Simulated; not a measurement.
# Which axis? Three views of Li₆WO₆

Li₆WO₆ (space group R3̄, No. 148), with a = 5.695 Å and c = 13.514 Å. This is the relaxed structure, by PBEsol.

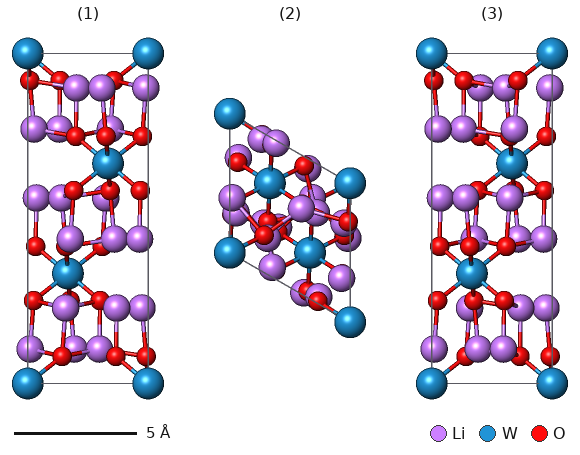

## Questions

1. Which panel looks down c?

## Answers

1. Panel (2). Down c the outline of a hexagonal cell is a rhombus with angles of 60° and 120°, 5.69 Å on a side. The other two show rectangles of 4.93 by 13.51 Å, since a and b make an angle of 120° and so one of them is seen foreshortened.

Whether Li₆WO₆ takes this structure at room conditions isn't tested here.

Run time: 14 s on 4 threads of Arm Neoverse V2, shared host (cell relaxation, PBEsol, Li6WO6, 13 atoms, k-mesh 6×6×6, cutoff 420 eV).
